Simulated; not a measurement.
# Cu on a SiC(100) slab cut from the P6_3mc phase: a line through an energy map, part 4 of 4

Aim: follow the energy of Cu on a SiC(100) slab cut from the P6_3mc phase (16 atoms of substrate and one adsorbate in a 2 × 1 cell) along one coordinate, position of Cu17 along the second surface vector, from above C15, with the other held at position of Cu17 along the first surface vector, from above C15 = 0.333.

DFT PBE+D3(BJ), scalar-relativistic, plane waves, PAW.

### 7 Point (2/6, 4/6) of the map's two axes

input.yaml reads:

```yaml
crystal:
  lattice:
    - [6.1399130002, 0.0, 0.0]
    - [0.0, 5.038179463, 0.0]
    - [0.0, 0.0, 20.5689664841]
  atoms:
    - { symbol: Si, position: [0.0, 0.99540062, 0.1944677193] }
    - { symbol: Si, position: [0.5, 0.99540062, 0.1944677193] }
    - { symbol: C, position: [0.0, 0.61959938, 0.1944677193] }
    - { symbol: C, position: [0.5, 0.61959938, 0.1944677193] }
    - { symbol: Si, position: [0.25, 0.49540062, 0.2375530199] }
    - { symbol: Si, position: [0.75, 0.49540062, 0.2375530199] }
    - { symbol: C, position: [0.25, 0.11959938, 0.2375530199] }
    - { symbol: C, position: [0.75, 0.11959938, 0.2375530199] }
    - { symbol: Si, position: [0.25, 0.993864122, 0.3280224332] }
    - { symbol: Si, position: [0.75, 0.993864122, 0.3280224332] }
    - { symbol: C, position: [0.25, 0.6246697045, 0.3281616961] }
    - { symbol: C, position: [0.75, 0.6246697045, 0.3281616961] }
    - { symbol: Si, position: [0.0, 0.4648708404, 0.3547612937] }
    - { symbol: Si, position: [0.5, 0.4648708404, 0.3547612937] }
    - { symbol: C, position: [0.0, 0.1223800478, 0.3631182194] }
    - { symbol: C, position: [0.5, 0.1223800478, 0.3631182194] }
    - { symbol: Cu, position: [0.1666666667, 0.7890467144, 0.470075465], spin: 1.0 }
basis:
  ecutwfc: 420
kpoints:
  mp_grid: { grid: [5, 5, 1] }
hamiltonian:
  xc: pbe
  pseudopotentials: { kind: paw, paw: { folder: soft_1 } }
  dispersion: d3bj
scf:
  occupations: { method: gaussian, width: 0.05 }
output:
  forces: true
  eigenvalues: true
  populations: true
magnetization:
  spin_polarized: true
efield:
  axis: 3
  dipole_correction: true
  ramp_width: 0.04
```

The run is started by

```console
$ dft run input.yaml --threads 4 --pin off --max-ram 12288MiB --backend cpu --events-out ev --progress --plain --runs-dir out
```

Log:

```text
[... 58 lines left out ...]
SCF 1 converged in 25 iterations: F = -13713.219122 eV  dr2 = 4.42e-10
SCF converged after 25 iterations
Magnetization: 0.8027 μB (41.9014 up, 41.0986 down)
Absolute magnetization: 0.8650 μB (∫|ρ↑−ρ↓|, with the PAW one-centre terms)
Spin contamination: 0.0088 ħ² per cell (⟨S²⟩ above its minimum at these occupations)
Per-site moments (μB) at R_I (Å): [(0.006954183443069391, 0.7753562034829279), (0.012228379120623228, 0.7753562034829279), (-0.00010188301293734826, 0.7753562034829279), (0.0036231666152468783, 0.7753562034829279), (0.0037767435279606296, 0.7753562034829279), (0.0003474728156289101, 0.7753562034829279), (0.002412832881017281, 0.7753562034829279), (0.0037342262099798965, 0.7753562034829279), (0.001382598647800661, 0.7489474907699863), (0.001460424012291389, 0.7489474907699863), (0.021586217487364744, 0.7497616013981414), (0.003209091338990826, 0.7497616013981414), (0.005181374314334912, 0.7153041840843902), (0.0009886778112443131, 0.7153041840843902), (0.032601176463609736, 0.7153041840843902), (0.007918572625428479, 0.7153041840843902), (0.23476410576223214, 1.2172275177928418)]
Free energy (F): -13713.219122 eV
Harris-Foulkes:  -13713.219122 eV  (|F-HF|=9.09e-12)
Internal energy: -13713.214303 eV  (E = F + TS)
E sigma→0 (E₀):  -13713.216712 eV
Entropy (-TS):   -0.004819 eV (-0.283 meV/atom)
Fermi energy:    -0.339536 eV
Dipole field:    D = 0.026102 V/Å  (p = 0.091782 e·Å, saw-weighted, corrected)
Work function:   Φ+ = 4.3545 eV   Φ− = 4.8914 eV
Levels:          The Fermi level and band energies are counted from a zero that moves with the ramp; work functions are not
--- Per-component energies (eV) ---
  E_band       = -1079.904630
  E_kinetic    = 1302.221143
  E_local      = -37540.319538  (includes V_loc(G=0)·N_el)
  E_nonlocal   = 1275.590295
  E_hartree    = 17831.104076
  E_xc         = -898.777391
  E_vxc        = -937.092557  (∫ρ·V_xc dr)
  E_paw        = -6721.743222  (= ΣΔE_a)
  E_vpaw       = -842.914173  (= ΣTr[D̂ρ^β])
  E_aug_tail   = 0.001396  (compensation charges beyond the density's cutoff)
  E_efield     = 0.001198  (sawtooth field / dipole correction)
  E_vefield    = 0.400908  (∫n·V_field dr)
  E_ewald      = 11042.335210
  E_disp       = -3.627469  (pairwise vdW)
  E_smearing   = -0.004819  (= −TS)
  E_closure    = 0.000000  (closes the sum)
  Σ components = -13713.219122   (vs F -13713.219122, Δ=0.00e0)
--- Forces (eV/Å), atoms counted from 1 ---
  atom   1  Si    -0.00180222    -2.17732060     2.08481698
  atom   2  Si     0.00892116    -2.13686550     1.91441420
  atom   3  C     -0.00734476     1.23901415     1.31294592
  atom   4  C      0.00369667     1.21166324     1.29589029
  atom   5  Si     0.08880909     0.76207029    -2.57740105
  atom   6  Si    -0.06588763     0.76846325    -2.52031325
  atom   7  C     -0.04171302     0.23548610    -0.81836771
  atom   8  C      0.05221047     0.25590808    -0.73889528
  atom   9  Si     0.06285799    -0.17441090    -0.26127348
  atom  10  Si    -0.06090268    -0.23709705    -0.15408012
  atom  11  C      0.13660842    -0.11058085    -0.60018502
  atom  12  C     -0.03982015    -0.11428909    -0.14668010
  atom  13  Si     0.19693873     1.03862540     1.31095443
  atom  14  Si    -0.12336719     0.32373506     0.30749698
  atom  15  C      0.15058498    -0.74152980     0.36878603
  atom  16  C     -0.05763544    -0.19356202     0.12285312
  atom  17  Cu    -0.30215424     0.05070482    -0.90095392
  max |Σ_I F_I| component: 1.46e-5 eV/Å
--- Band table (eV; the first three rows and the last of 26) ---
  k-point 0 ↑: bands = ["-111.2313", "-68.7331", "-68.6267", "-68.6111", "-16.1507", "-14.1147", "-13.6514", "-12.5940", "-12.5250", "-11.7533", "-11.2501", "-10.9211", "-9.3953", "-8.4262", "-8.2493", "-8.1077", "-7.1457", "-6.7969", "-6.7122", "-6.3912", "-5.4380", "-5.3202", "-4.9770", "-4.9312", "-4.3489", "-4.2325", "-3.8208", "-2.8857", "-2.7995", "-2.7670", "-2.4732", "-2.2205", "-1.9660", "-1.6555", "-1.5683", "-1.5494", "-1.5378", "-1.4937", "-1.3448", "-0.8650", "-0.8634", "-0.5414", "0.2932", "0.6570", "1.7614", "1.9374", "2.5282", "2.8170", "3.1131", "3.3399", "3.7173", "4.0236", "4.2436", "4.4447", "4.5851", "4.9002", "5.0964", "5.4577", "5.5880"]
  k-point 1 ↑: bands = ["-111.2313", "-68.7331", "-68.6267", "-68.6111", "-15.9641", "-13.9896", "-13.5024", "-13.2150", "-12.4390", "-11.8846", "-11.4679", "-11.1757", "-8.7898", "-8.6119", "-8.4853", "-8.1370", "-7.7310", "-7.1284", "-5.9686", "-5.7207", "-5.6761", "-5.1102", "-4.8492", "-4.2896", "-4.2162", "-3.5432", "-3.4660", "-3.1287", "-2.8421", "-2.7884", "-2.4647", "-2.3853", "-2.1801", "-1.6594", "-1.5593", "-1.5321", "-1.4992", "-1.4685", "-1.2678", "-1.0683", "-1.0190", "-0.6043", "-0.0493", "0.6254", "1.4325", "1.7578", "2.5515", "2.9597", "3.2339", "3.5738", "3.7916", "4.0482", "4.1727", "4.4425", "4.6070", "4.7373", "4.9315", "5.2509", "5.4758"]
  k-point 2 ↑: bands = ["-111.2313", "-68.7331", "-68.6267", "-68.6111", "-15.4367", "-14.4529", "-13.3456", "-13.1232", "-12.3893", "-12.2881", "-12.2121", "-11.0735", "-9.1452", "-9.0146", "-8.5020", "-8.0137", "-7.7017", "-6.9038", "-6.3029", "-4.6697", "-4.5213", "-4.2844", "-4.1400", "-4.0965", "-3.9115", "-3.8803", "-3.5025", "-3.1207", "-3.0964", "-2.8814", "-2.5489", "-2.3637", "-2.0820", "-1.7298", "-1.5952", "-1.5427", "-1.5076", "-1.4665", "-1.4396", "-1.3533", "-0.9441", "-0.6784", "-0.0687", "0.3357", "0.8698", "1.8276", "2.8735", "2.9405", "3.3061", "3.4317", "3.7202", "3.7464", "4.0969", "4.2723", "4.5061", "4.8070", "4.9547", "5.0060", "5.2125"]
  k-point 12 ↓: bands = ["-111.2198", "-68.6866", "-68.6221", "-68.6030", "-15.4386", "-14.8295", "-13.4990", "-12.9434", "-12.7613", "-12.3049", "-11.1681", "-11.0288", "-8.4225", "-8.2206", "-7.8452", "-7.7874", "-6.8068", "-6.4315", "-6.1873", "-5.9716", "-5.7927", "-5.4700", "-4.9734", "-4.8177", "-4.7850", "-4.0624", "-3.8617", "-3.3080", "-3.2854", "-3.0483", "-2.7051", "-2.4335", "-2.1663", "-1.9450", "-1.5138", "-1.4697", "-1.4436", "-1.3802", "-1.3355", "-1.0421", "-0.8430", "0.0046", "0.6307", "0.7619", "1.3953", "1.8508", "2.9941", "3.2121", "3.8472", "4.2183", "4.3534", "4.6661", "4.8896", "4.9422", "5.0489", "5.1620", "5.2993", "5.4558", "5.6382"]
--- Löwdin populations: 17 sites ---
  site symbol       q [e]    m [muB]
     0     Si      3.0945     0.0386
     1     Si      3.1103     0.0676
     2      C      4.8242    -0.0031
     3      C      4.8227     0.0014
     4     Si      3.0243     0.0105
     5     Si      3.0158     0.0010
     6      C      4.9010     0.0013
     7      C      4.9033     0.0029
     8     Si      2.9612     0.0029
     9     Si      2.9292     0.0047
    10      C      4.9415     0.0290
    11      C      4.9411     0.0041
    12     Si      3.0422     0.0522
    13     Si      2.9834     0.0090
    14      C      4.9228     0.0584
    15      C      4.9208     0.0128
    16     Cu     18.8270     0.4923
  spilling = 0.010056 (of n_electrons = 83.000000)
```

It took 78 s on 4 threads of Arm Neoverse V1, shared host; peak memory 1.6 GiB.

This gives work function 4.35 eV (top face), 4.89 eV (bottom face); dipole along +c 0.092 e·Å per cell.

### 8 Point (2/6, 5/6) of the map's two axes

Edit input.yaml of step 7 so:

```diff
@@ -22,3 +22,3 @@
     - { symbol: C, position: [0.5, 0.1223800478, 0.3631182194] }
-    - { symbol: Cu, position: [0.1666666667, 0.7890467144, 0.470075465], spin: 1.0 }
+    - { symbol: Cu, position: [0.1666666667, 0.9557133811, 0.470075465], spin: 1.0 }
 basis:
```

The run is started by

```console
$ dft run input.yaml --threads 4 --pin off --max-ram 12288MiB --backend cpu --events-out ev --progress --plain --runs-dir out
```

Log:

```text
[... 63 lines left out ...]
SCF 1 converged in 30 iterations: F = -13713.307572 eV  dr2 = 3.06e-11
SCF converged after 30 iterations
Magnetization: 0.5403 μB (41.7701 up, 41.2299 down)
Absolute magnetization: 0.6030 μB (∫|ρ↑−ρ↓|, with the PAW one-centre terms)
Spin contamination: 0.0391 ħ² per cell (⟨S²⟩ above its minimum at these occupations)
Per-site moments (μB) at R_I (Å): [(0.0018149965605360212, 0.7753562034829279), (-0.0020835661290687685, 0.7753562034829279), (0.002995155417664257, 0.7753562034829279), (0.008444525372211166, 0.7753562034829279), (0.0020500689903749604, 0.7753562034829279), (0.00015669606787488985, 0.7753562034829279), (0.0011242847913472656, 0.7753562034829279), (0.0032784563461350806, 0.7753562034829279), (0.0006959007832493614, 0.7489474907699863), (0.0011112802873064897, 0.7489474907699863), (0.009563966677894425, 0.7497616013981414), (0.0023617992252125495, 0.7497616013981414), (0.00597379128208716, 0.7153041840843902), (0.0008010987870390834, 0.7153041840843902), (0.01768629479708033, 0.7153041840843902), (0.007005299080259069, 0.7153041840843902), (0.11077120230748773, 1.0591110633737693)]
Free energy (F): -13713.307572 eV
Harris-Foulkes:  -13713.307572 eV  (|F-HF|=1.15e-10)
Internal energy: -13713.302846 eV  (E = F + TS)
E sigma→0 (E₀):  -13713.305209 eV
Entropy (-TS):   -0.004726 eV (-0.278 meV/atom)
Fermi energy:    -0.081670 eV
Dipole field:    D = 0.035962 V/Å  (p = 0.126455 e·Å, saw-weighted, corrected)
Work function:   Φ+ = 4.0365 eV   Φ− = 4.7762 eV
Levels:          The Fermi level and band energies are counted from a zero that moves with the ramp; work functions are not
--- Per-component energies (eV) ---
  E_band       = -1081.175222
  E_kinetic    = 1301.983489
  E_local      = -37579.649015  (includes V_loc(G=0)·N_el)
  E_nonlocal   = 1275.581859
  E_hartree    = 17849.847732
  E_xc         = -898.800368
  E_vxc        = -937.127376  (∫ρ·V_xc dr)
  E_paw        = -6721.424830  (= ΣΔE_a)
  E_vpaw       = -842.214260  (= ΣTr[D̂ρ^β])
  E_aug_tail   = 0.001423  (compensation charges beyond the density's cutoff)
  E_efield     = 0.002274  (sawtooth field / dipole correction)
  E_vefield    = 0.553609  (∫n·V_field dr)
  E_ewald      = 11062.751115
  E_disp       = -3.596525  (pairwise vdW)
  E_smearing   = -0.004726  (= −TS)
  E_closure    = -0.000000  (closes the sum)
  Σ components = -13713.307572   (vs F -13713.307572, Δ=0.00e0)
--- Forces (eV/Å), atoms counted from 1 ---
  atom   1  Si    -0.03718742    -2.14588341     2.03904420
  atom   2  Si     0.04967519    -2.07186545     1.64687319
  atom   3  C      0.00109240     1.20387194     1.36791033
  atom   4  C      0.00592873     1.17387684     1.45169719
  atom   5  Si     0.08962804     0.70483401    -2.66805555
  atom   6  Si    -0.08039441     0.70355924    -2.67546792
  atom   7  C     -0.08431582     0.25043425    -0.64721148
  atom   8  C      0.10767610     0.26684486    -0.43379401
  atom   9  Si     0.22549718    -0.22786947    -0.70301957
  atom  10  Si    -0.22138417    -0.27690923    -0.39708721
  atom  11  C      0.01451367    -0.13805557    -0.15001805
  atom  12  C      0.03362265    -0.12477316     0.11394723
  atom  13  Si     0.13424781     1.15742852     0.62089268
  atom  14  Si    -0.09566771     0.38175079     0.10862846
  atom  15  C      0.31146466    -0.75618223     0.97500425
  atom  16  C     -0.12002915    -0.21852305     0.32895231
  atom  17  Cu    -0.33436722     0.11746788    -0.97828403
  max |Σ_I F_I| component: 1.20e-5 eV/Å
--- Band table (eV; the first three rows and the last of 26) ---
  k-point 0 ↑: bands = ["-111.1827", "-68.6571", "-68.6136", "-68.5524", "-16.2105", "-14.1012", "-13.6895", "-12.7475", "-12.6042", "-11.7345", "-11.1993", "-10.9086", "-9.4595", "-8.4112", "-8.3490", "-8.1810", "-7.0982", "-6.8488", "-6.7108", "-6.3927", "-5.5828", "-5.3290", "-4.9572", "-4.8588", "-4.4380", "-4.2211", "-3.9201", "-2.9801", "-2.8351", "-2.7938", "-2.5616", "-2.3611", "-2.0164", "-1.6162", "-1.5437", "-1.4887", "-1.4615", "-1.4366", "-1.2207", "-0.8914", "-0.8090", "-0.2450", "0.3365", "0.6999", "1.7796", "1.8608", "2.4916", "2.8491", "3.1680", "3.3373", "3.7071", "4.0323", "4.2103", "4.5119", "4.5609", "4.8456", "5.0759", "5.1592", "5.4649"]
  k-point 1 ↑: bands = ["-111.1827", "-68.6571", "-68.6136", "-68.5524", "-16.0243", "-13.9702", "-13.5423", "-13.3137", "-12.5784", "-11.8660", "-11.4530", "-11.1235", "-8.8842", "-8.6861", "-8.5709", "-8.1062", "-7.6768", "-7.1255", "-5.9725", "-5.7862", "-5.6779", "-5.1144", "-4.9879", "-4.3083", "-4.2357", "-3.5889", "-3.5217", "-3.1363", "-2.9124", "-2.8169", "-2.6362", "-2.4819", "-2.2342", "-1.5651", "-1.5181", "-1.4703", "-1.4486", "-1.4062", "-1.1690", "-1.0476", "-1.0117", "-0.2607", "-0.0002", "0.7013", "1.4510", "1.6146", "2.5101", "2.9741", "3.1732", "3.6121", "3.8390", "3.9319", "4.1564", "4.4016", "4.6550", "4.7782", "4.8574", "5.2274", "5.3695"]
  k-point 2 ↑: bands = ["-111.1827", "-68.6571", "-68.6136", "-68.5524", "-15.4991", "-14.4961", "-13.3850", "-13.1741", "-12.3982", "-12.3329", "-12.2641", "-11.0166", "-9.2163", "-9.1194", "-8.4363", "-7.9864", "-7.7332", "-6.9106", "-6.3465", "-4.7178", "-4.5335", "-4.3625", "-4.2302", "-4.1953", "-3.9662", "-3.9119", "-3.4823", "-3.2287", "-3.1774", "-2.8558", "-2.6805", "-2.3949", "-2.2394", "-1.6008", "-1.5024", "-1.4864", "-1.4394", "-1.4096", "-1.4002", "-1.3028", "-0.8771", "-0.3412", "0.0164", "0.5162", "0.8891", "1.4022", "2.8525", "2.9033", "3.2152", "3.3520", "3.7072", "3.8283", "4.2019", "4.2872", "4.5097", "4.7763", "4.9311", "5.0070", "5.2579"]
  k-point 12 ↓: bands = ["-111.1737", "-68.6351", "-68.5958", "-68.5481", "-15.5066", "-14.8954", "-13.4890", "-12.9431", "-12.8651", "-12.4194", "-11.1564", "-10.9966", "-8.5167", "-8.3149", "-7.8202", "-7.7664", "-6.8644", "-6.5289", "-6.2658", "-5.9817", "-5.8363", "-5.5016", "-5.0004", "-4.8028", "-4.7824", "-4.2045", "-3.9171", "-3.3922", "-3.3196", "-3.0613", "-2.6882", "-2.5937", "-2.3409", "-2.0124", "-1.4589", "-1.4351", "-1.4034", "-1.3606", "-1.2707", "-1.0133", "-0.8411", "0.3049", "0.6631", "0.7923", "1.3238", "1.6746", "2.9677", "3.1349", "3.7074", "4.1946", "4.2690", "4.6420", "4.8175", "4.9096", "4.9971", "5.1531", "5.2809", "5.4070", "5.5727"]
--- Löwdin populations: 17 sites ---
  site symbol       q [e]    m [muB]
     0     Si      3.0946     0.0132
     1     Si      3.1345    -0.0098
     2      C      4.8239     0.0042
     3      C      4.8204     0.0149
     4     Si      3.0259     0.0060
     5     Si      3.0179    -0.0006
     6      C      4.9020     0.0006
     7      C      4.9036     0.0038
     8     Si      2.9632     0.0014
     9     Si      2.9277     0.0032
    10      C      4.9390     0.0126
    11      C      4.9391     0.0030
    12     Si      3.0180     0.0554
    13     Si      2.9768     0.0085
    14      C      4.9441     0.0302
    15      C      4.9340     0.0109
    16     Cu     18.7922     0.3611
  spilling = 0.010158 (of n_electrons = 83.000000)
```

Run time: 1.7 min. Hardware: 4 threads of Arm Neoverse V1, shared host; peak memory 1.6 GiB.

This gives work function 4.04 eV (top face), 4.78 eV (bottom face); dipole along +c 0.126 e·Å per cell.

### 9 What came out

This closing draws on all 4 parts.

```
position of Cu17 along the second surface vector, from above C15  step  energy (eV)  slope (eV per unit fraction)  band gap on the k-mesh (eV)  magnetic moment (μB per cell)  dipole moment (e·Å)
                                                           0.000     3        0.042                         −0.43                        0.000                           0.34                0.158
                                                           0.167     4        0.000                          0.06                        0.062                           1.00                0.117
                                                           0.333     5        0.068                          0.71                        0.039                           0.96                0.105
                                                           0.500     6        0.200                          0.69                        0.000                           0.83                0.102
                                                           0.667     7        0.226                         −0.26                        0.000                           0.80                0.092
                                                           0.833     8        0.137                         −0.59                        0.000                           0.54                0.127
```

Energies count from the lowest point of the line. Slopes come from the forces (and the stress, where the cell changes), not from differences of energies.

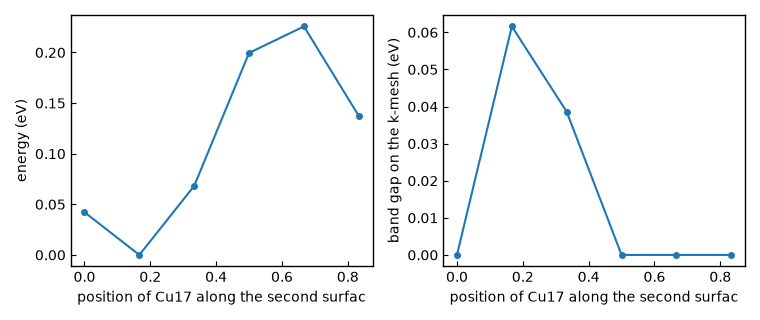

Energy and band gap on the k-mesh along the line.

What this shows: The lowest point computed on the line is at 0.167. Energies and slopes round the minimum, fitted together, put the minimum at 0.1542, with a curvature of about 4.5 eV per (unit fraction)². The highest point computed, at 0.667, lies 0.226 eV above the lowest. The gap on the mesh reads zero on part of the line; semilocal functionals close small gaps early. This is one cut through a surface in two coordinates; the map's lowest point lies off it. The host is rigid and the atom is kept to this plane, so wells and barriers of the map are not those of diffusion. The gap on the mesh closes on part of the grid.
